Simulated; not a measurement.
# Nb_Mg in MgF2 (P4_2/mnm), charge +1

How does the lattice of MgF2 (P4_2/mnm) respond to Nb_Mg at charge +1, and which states lie at the filling edge? The model is a cell of 72 host atoms with 1 Mg taken out and 1 Nb put in.

Calculated with an electronic-structure code; plane-wave PAW DFT, PBEsol; relaxation and single points of a defect supercell at fixed charge in a uniform background.

## 1. The structure

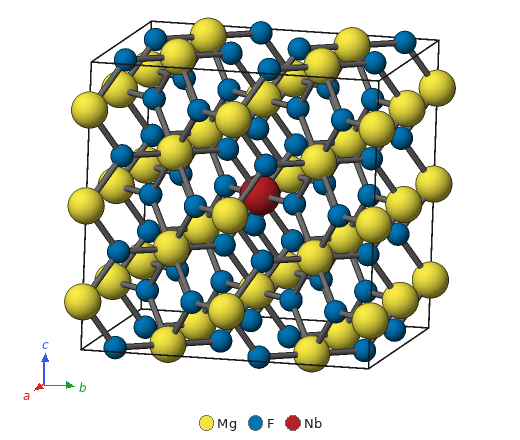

Start, viewed slightly off an axis; magnesium yellow, fluorine blue, niobium red. Some periodic images of atoms are drawn too.

The cell holds 72 atoms: 23 Mg, 48 F and 1 Nb. Its edges and angles: a = 9.279 Å, b = 9.279 Å, c = 9.191 Å, α = 90.0°, β = 90.0°, γ = 90.0°. It derives from MgF2 (space group P4_2/mnm). Nearest the centre at fractional (0.500, 0.500, 0.667): Nb68 at 0.00 Å, F15 at 1.99 Å, F71 at 1.99 Å, F28 at 2.00 Å, F54 at 2.00 Å, F34 at 2.00 Å, F48 at 2.00 Å, Mg62 at 3.06 Å. The cell carries charge +1.

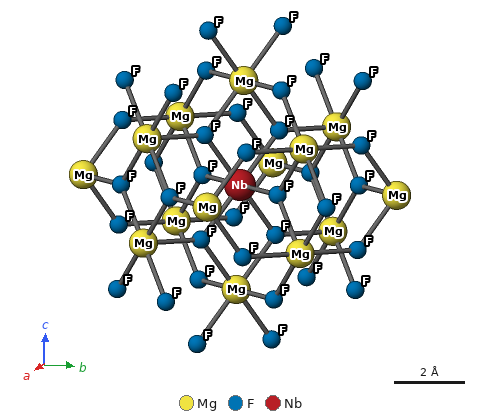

The atoms within 5 Å of the centre.

Screening for the image-charge correction: ε∞ = (2.03, 2.03, 2.06), ε0 = (5.73, 5.73, 4.84), from a response run on this crystal (DFPT, PBEsol) at that run's own cell.

The cell's shortest repeat is 9.2 Å.

## 2. Relaxation, PBEsol

Each atom starts 0.05 Å or so off its site in a random direction: a symmetric start keeps its symmetry, and would miss off-centre moves and Jahn–Teller distortions. Forces are taken at one point at (¼, ¼, ¼). The cell holds 1 electron fewer than the neutral one, with a uniform background that keeps it neutral on the whole.

File qp1.relax/input.yaml:

```yaml
crystal:
  lattice:
    - [9.27873723, 0.0, 0.0]
    - [0.0, 9.27873723, 0.0]
    - [0.0, 0.0, 9.19092355]
  atoms:
    - { symbol: Mg, position: [0.25, 0.25, 0.16666667] }
    - { symbol: Mg, position: [0.0, 0.0, 0.0] }
    - { symbol: F, position: [0.34826869, 0.34826869, 0.0] }
    - { symbol: F, position: [0.40173131, 0.09826869, 0.16666667] }
    - { symbol: F, position: [0.15173131, 0.15173131, 0.0] }
    - { symbol: F, position: [0.09826869, 0.40173131, 0.16666667] }
    - { symbol: Mg, position: [0.25, 0.25, 0.5] }
    - { symbol: Mg, position: [0.0, 0.0, 0.33333333] }
    - { symbol: F, position: [0.34826869, 0.34826869, 0.33333333] }
    - { symbol: F, position: [0.40173131, 0.09826869, 0.5] }
    - { symbol: F, position: [0.15173131, 0.15173131, 0.33333333] }
    - { symbol: F, position: [0.09826869, 0.40173131, 0.5] }
    - { symbol: Mg, position: [0.25, 0.25, 0.83333333] }
    - { symbol: Mg, position: [0.0, 0.0, 0.66666667] }
    - { symbol: F, position: [0.34826869, 0.34826869, 0.66666667] }
    - { symbol: F, position: [0.40173131, 0.09826869, 0.83333333] }
    - { symbol: F, position: [0.15173131, 0.15173131, 0.66666667] }
    - { symbol: F, position: [0.09826869, 0.40173131, 0.83333333] }
    - { symbol: Mg, position: [0.25, 0.75, 0.16666667] }
    - { symbol: Mg, position: [0.0, 0.5, 0.0] }
    - { symbol: F, position: [0.34826869, 0.84826869, 0.0] }
    - { symbol: F, position: [0.40173131, 0.59826869, 0.16666667] }
    - { symbol: F, position: [0.15173131, 0.65173131, 0.0] }
    - { symbol: F, position: [0.09826869, 0.90173131, 0.16666667] }
    - { symbol: Mg, position: [0.25, 0.75, 0.5] }
    - { symbol: Mg, position: [0.0, 0.5, 0.33333333] }
    - { symbol: F, position: [0.34826869, 0.84826869, 0.33333333] }
    - { symbol: F, position: [0.40173131, 0.59826869, 0.5] }
    - { symbol: F, position: [0.15173131, 0.65173131, 0.33333333] }
    - { symbol: F, position: [0.09826869, 0.90173131, 0.5] }
    - { symbol: Mg, position: [0.25, 0.75, 0.83333333] }
    - { symbol: Mg, position: [0.0, 0.5, 0.66666667] }
    - { symbol: F, position: [0.34826869, 0.84826869, 0.66666667] }
    - { symbol: F, position: [0.40173131, 0.59826869, 0.83333333] }
    - { symbol: F, position: [0.15173131, 0.65173131, 0.66666667] }
    - { symbol: F, position: [0.09826869, 0.90173131, 0.83333333] }
    - { symbol: Mg, position: [0.75, 0.25, 0.16666667] }
    - { symbol: Mg, position: [0.5, 0.0, 0.0] }
    - { symbol: F, position: [0.84826869, 0.34826869, 0.0] }
    - { symbol: F, position: [0.90173131, 0.09826869, 0.16666667] }
    - { symbol: F, position: [0.65173131, 0.15173131, 0.0] }
    - { symbol: F, position: [0.59826869, 0.40173131, 0.16666667] }
    - { symbol: Mg, position: [0.75, 0.25, 0.5] }
    - { symbol: Mg, position: [0.5, 0.0, 0.33333333] }
    - { symbol: F, position: [0.84826869, 0.34826869, 0.33333333] }
    - { symbol: F, position: [0.90173131, 0.09826869, 0.5] }
    - { symbol: F, position: [0.65173131, 0.15173131, 0.33333333] }
    - { symbol: F, position: [0.59826869, 0.40173131, 0.5] }
    - { symbol: Mg, position: [0.75, 0.25, 0.83333333] }
    - { symbol: Mg, position: [0.5, 0.0, 0.66666667] }
    - { symbol: F, position: [0.84826869, 0.34826869, 0.66666667] }
    - { symbol: F, position: [0.90173131, 0.09826869, 0.83333333] }
    - { symbol: F, position: [0.65173131, 0.15173131, 0.66666667] }
    - { symbol: F, position: [0.59826869, 0.40173131, 0.83333333] }
    - { symbol: Mg, position: [0.75, 0.75, 0.16666667] }
    - { symbol: Mg, position: [0.5, 0.5, 0.0] }
    - { symbol: F, position: [0.84826869, 0.84826869, 0.0] }
    - { symbol: F, position: [0.90173131, 0.59826869, 0.16666667] }
    - { symbol: F, position: [0.65173131, 0.65173131, 0.0] }
    - { symbol: F, position: [0.59826869, 0.90173131, 0.16666667] }
    - { symbol: Mg, position: [0.75, 0.75, 0.5] }
    - { symbol: Mg, position: [0.5, 0.5, 0.33333333] }
    - { symbol: F, position: [0.84826869, 0.84826869, 0.33333333] }
    - { symbol: F, position: [0.90173131, 0.59826869, 0.5] }
    - { symbol: F, position: [0.65173131, 0.65173131, 0.33333333] }
    - { symbol: F, position: [0.59826869, 0.90173131, 0.5] }
    - { symbol: Mg, position: [0.75, 0.75, 0.83333333] }
    - { symbol: Nb, position: [0.5, 0.5, 0.66666667] }
    - { symbol: F, position: [0.84826869, 0.84826869, 0.66666667] }
    - { symbol: F, position: [0.90173131, 0.59826869, 0.83333333] }
    - { symbol: F, position: [0.65173131, 0.65173131, 0.66666667] }
    - { symbol: F, position: [0.59826869, 0.90173131, 0.83333333] }
  host:
    repeats: [2, 2, 3]
    atoms:
      - { symbol: Mg, position: [0.5, 0.5, 0.5] }
      - { symbol: Mg, position: [0.0, 0.0, 0.0] }
      - { symbol: F, position: [0.69653738, 0.69653738, 0.0] }
      - { symbol: F, position: [0.80346262, 0.19653738, 0.5] }
      - { symbol: F, position: [0.30346262, 0.30346262, 0.0] }
      - { symbol: F, position: [0.19653738, 0.80346262, 0.5] }
total_charge: 1
basis:
  ecutwfc: 420
  xc_grid: 2
hamiltonian:
  xc: pbesol
  pseudopotentials: { kind: paw, paw: { folder: soft_1 }, xc_functional: pbe }
kpoints:
  mp_grid: { grid: [1, 1, 1], shift: [0.25, 0.25, 0.25] }
scf:
  occupations: { method: fixed }
  max_iter: 100
output:
  forces: true
  charged_corrections:
    epsilon: [2.03, 2.03, 2.06]
    static_epsilon: [5.73, 5.73, 4.84]
    defect_position: [0.5, 0.5, 0.666667]
relax:
  f_tol: 0.02
  max_steps: 80
  random_displacement: { amplitude: 0.05, seed: 8300 }
checkpoint:
  write: "../qp1.relax.run"
  compress: false
  write_wavefunctions: true
  write_every: 100000
```

On the command line:

```sh
> dft run input.yaml --threads 4 --pin off --max-ram 15073MiB --backend cpu --events-out ev --progress --plain --runs-dir out
```

Numbers of over 12 decimals in the logs are rounded to 6 here.

Output:

```text
[... repeated set-up lines and file paths are left out, and long positions are rounded to six places ...]
Engine: dft, x86_64-unknown-linux-gnu
Pseudopotentials: kind: paw
Pseudopotential: Mg, paw, valence charge 10, recommended cutoff 420 eV (normal), soft_1/Mg.paw
Pseudopotential: F, paw, valence charge 7, recommended cutoff 420 eV (normal), soft_1/F.paw
Pseudopotential: Nb, paw, valence charge 13, recommended cutoff 420 eV (normal), soft_1/Nb.paw
Functional definition: PBEsol
  exchange = pbesol_x
  correlation = pbesol_c
Crystal: 72 atoms, lattice volume = 791.292 Å³
Basis set: ecut = 420 eV, 15483 PW (Γ), exchange–correlation on 128×128×128 points (8 copies of the dense FFT grid, shifted against one another)
Bands: 361, of which v1, the nominal top of the filled ones, is band 289 counted from 1 (288 counted from 0)
Symmetry: 1 space group operations
k-points: 1
Non-local potential: Mg, projectors of the file, l = 0: 3, l = 1: 2, l = 2: 1
Non-local potential: F, projectors of the file, l = 0: 2, l = 1: 2, l = 2: 1
Non-local potential: Nb, projectors of the file, l = 0: 3, l = 1: 2, l = 2: 2, l = 3: 1
PAW form: soft (Blöchl's): semilocal exchange-correlation on the pseudo side does not see the compensation charge
PAW frozen core: Mg, regenerated for the run's functional, and the local potential with it (the file was generated under x = pbe(κ = 0.804, μ = 0.219515), c = pbe(β = 0.066725))
PAW frozen core: F, regenerated for the run's functional, and the local potential with it (the file was generated under x = pbe(κ = 0.804, μ = 0.219515), c = pbe(β = 0.066725))
PAW frozen core: Nb, regenerated for the run's functional, and the local potential with it (the file was generated under x = pbe(κ = 0.804, μ = 0.219515), c = pbe(β = 0.066725))
PAW one-centre angular grid: Mg, 110 points (default); XC on 64 Gauss nodes
PAW one-centre angular grid: F, 110 points (default); XC on 64 Gauss nodes
PAW one-centre angular grid: Nb, 590 points (default); XC on 64 Gauss nodes
Initial density: superposition of atomic densities (chi_scale 0.1, normalization cell, long waves kept (reshape's long-wave potential 0.26 eV rms))
Initial wavefunctions: pseudopotential atomic-orbital guess
Functional: x = pbesol(κ = 0.804, μ = 0.123457), c = pbesol(β = 0.046)
SCF iter   1: F=—  HF=-87040.772758 eV  |F-HF|=—  |Δ(HF+E_count)|=         —  Δρ=1.19e-1  dr2=7.80e1  ethr=3.10e-3  ⟨swp⟩=4.0  Hψ=1072  notcnv=0  defer=70
preconditioner: auto → Resta (q_TF=auto, 2.589 Å⁻¹)  ε∞=3.1  [insulator: Δε(μ)=0.302 eV  Ē_g=17.932 eV  n_scr=250 (ndim 8)  ℏωp=25.9 eV  f_vac=0.003  ε∞_Penn≈3.1]
SCF iter   2: F=—  HF=-87018.311607 eV  |F-HF|=—  |Δ(HF+E_count)|=    2.25e1  Δρ=5.52e-2  dr2=1.89e1  ethr=3.10e-3  ⟨swp⟩=3.0  Hψ=662  notcnv=0  defer=68
SCF iter   3: F=—  HF=-87015.677351 eV  |F-HF|=—  |Δ(HF+E_count)|=    2.63e0  Δρ=3.10e-2  dr2=6.29e0  ethr=3.10e-3  ⟨swp⟩=2.0  Hψ=585  notcnv=0  defer=69
SCF iter   4: F=—  HF=-87014.386619 eV  |F-HF|=—  |Δ(HF+E_count)|=    1.29e0  Δρ=2.44e-2  dr2=2.77e0  ethr=1.09e-3  ⟨swp⟩=3.0  Hψ=655  notcnv=0  defer=70
SCF iter   5: F=—  HF=-87014.283960 eV  |F-HF|=—  |Δ(HF+E_count)|=   1.03e-1  Δρ=1.67e-2  dr2=1.23e0  ethr=4.79e-4  ⟨swp⟩=3.0  Hψ=566  notcnv=0  defer=70
SCF iter   6: F=—  HF=-87014.166179 eV  |F-HF|=—  |Δ(HF+E_count)|=   1.18e-1  Δρ=2.70e-2  dr2=2.53e0  ethr=2.12e-4  ⟨swp⟩=2.0  Hψ=495  notcnv=0  defer=70
SCF iter   7: F=—  HF=-87014.122253 eV  |F-HF|=—  |Δ(HF+E_count)|=   4.39e-2  Δρ=2.62e-2  dr2=2.38e0  ethr=2.12e-4  ⟨swp⟩=2.0  Hψ=299  notcnv=0  defer=66
SCF iter   8: F=—  HF=-87014.158495 eV  |F-HF|=—  |Δ(HF+E_count)|=   3.62e-2  Δρ=2.12e-2  dr2=1.92e0  ethr=2.12e-4  ⟨swp⟩=2.0  Hψ=299  notcnv=0  defer=70
SCF iter   9: F=—  HF=-87014.120608 eV  |F-HF|=—  |Δ(HF+E_count)|=   3.79e-2  Δρ=1.43e-2  dr2=8.22e-1  ethr=2.12e-4  ⟨swp⟩=2.0  Hψ=300  notcnv=0  defer=67
[...]
SCF iter  94: F=—  HF=-87014.074397 eV  |F-HF|=—  |Δ(HF+E_count)|=   3.39e-3  Δρ=2.12e-2  dr2=1.77e0  ethr=9.72e-5  ⟨swp⟩=1.0  Hψ=297  notcnv=0  defer=64
SCF iter  95: F=—  HF=-87014.068824 eV  |F-HF|=—  |Δ(HF+E_count)|=   5.57e-3  Δρ=1.67e-2  dr2=1.09e0  ethr=9.72e-5  ⟨swp⟩=1.0  Hψ=297  notcnv=0  defer=64
SCF iter  96: F=—  HF=-87014.062750 eV  |F-HF|=—  |Δ(HF+E_count)|=   6.07e-3  Δρ=1.51e-2  dr2=8.45e-1  ethr=9.72e-5  ⟨swp⟩=1.0  Hψ=297  notcnv=0  defer=64
SCF iter  97: F=—  HF=-87014.077979 eV  |F-HF|=—  |Δ(HF+E_count)|=   1.52e-2  Δρ=1.62e-2  dr2=1.02e0  ethr=9.72e-5  ⟨swp⟩=1.0  Hψ=297  notcnv=0  defer=64
SCF iter  98: F=—  HF=-87014.073285 eV  |F-HF|=—  |Δ(HF+E_count)|=   4.69e-3  Δρ=1.48e-2  dr2=8.47e-1  ethr=9.72e-5  ⟨swp⟩=1.0  Hψ=662  notcnv=0
SCF iter  99: F=—  HF=-87014.066400 eV  |F-HF|=—  |Δ(HF+E_count)|=   6.89e-3  Δρ=1.36e-2  dr2=6.93e-1  ethr=9.72e-5  ⟨swp⟩=1.0  Hψ=662  notcnv=0
SCF iter 100: F=—  HF=-87014.063838 eV  |F-HF|=—  |Δ(HF+E_count)|=   2.56e-3  Δρ=1.43e-2  dr2=7.69e-1  ethr=9.72e-5  ⟨swp⟩=1.0  Hψ=662  notcnv=0
Error: did not converge after 100 iterations: dr2 = 7.69e-1 (threshold 1.00e-5), under the density mixer `msr1`, which `scf.mixing.algorithm: auto` chose by the deck's other keys (type `scf.mixing.algorithm: msr1` to keep it); [...]
```

Elapsed: 54 s, on 4 threads of Intel Xeon 6975P-C (Granite Rapids), shared host; peak memory 1.6 GiB.

In the SCF lines HF is the Harris–Foulkes energy and dr2 the Hartree energy of the density residual, in eV; the loop may stop once dr2 is under the threshold and the program's other checks hold. Hψ counts applications of the Hamiltonian.

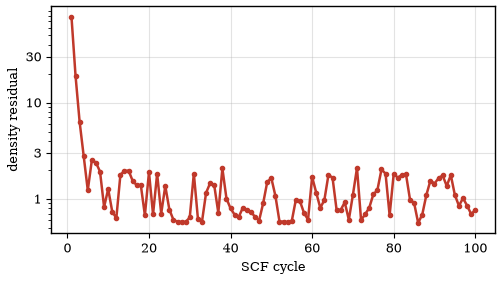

Residual by cycle in this run.

No converged result was reached; the numbers in the log don't describe the system.

After 100 cycles the residual stands at 0.77, against 1.1 at cycle 51 and a least value of 0.56. The cap of 100 cycles in the input ended the loop.

The program's message: “Error: did not converge after 100 iterations: dr2 = 7.69e-1 (threshold 1.00e-5), under the density mixer `msr1`, which `scf.mixing.algorithm: auto` chose by the deck's other keys (type `scf.mixing.alg …”

(Part 1 of 3 ends here.)

[Logs are printed without paths, hosts, clocks, repeated set-up lines and the standing remarks that a program may print on its own settings, such as how far it seeks lower states.]

[Hosts, paths, dates, database ids (printed as entryN), source tags and the programs' standing remarks are cut or masked in the printed files.]

[A defect's name tells the site on which it was built; relaxed atoms can leave that site.]

[For some hosts the program warned that the k-mesh of the response run may be too coarse for force constants and the static dielectric constant; such warnings are not shown here.]
